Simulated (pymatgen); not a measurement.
# ScCoSi: powder lines when the lattice is scaled

ScCoSi in the orthorhombic space group Pnma, a = 6.429 Å, b = 3.974 Å and c = 6.782 Å (computed by DFT). Kinematic patterns for Cu Kα₁ radiation (1.5406 Å), computed for this cell and for copies with all axes scaled by +1.0 % and +2.0 %.

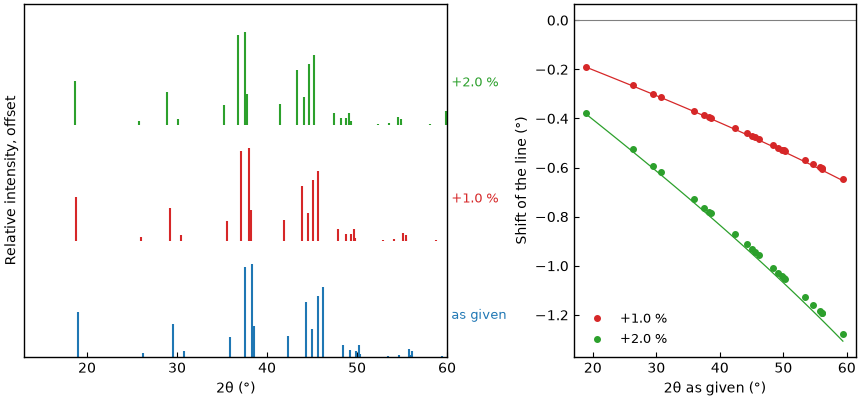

When every axis grows by 2.0 %, (101) at 19.01° moves by −0.38° and (303) at 59.38° by −1.28°. Differentiating Bragg's law gives Δ(2θ) = −2 tan θ · Δd/d (the curves on the right), so the same strain shifts lines at high angles most. That's why lattice constants are best taken from them. The run says nothing on whether this crystal structure is the stable one.

What the underlying runs cost (pymatgen, X-ray powder pattern, ScCoSi): 3 runs, 1.2 s each, on 1 thread of Arm Neoverse V2, shared host.
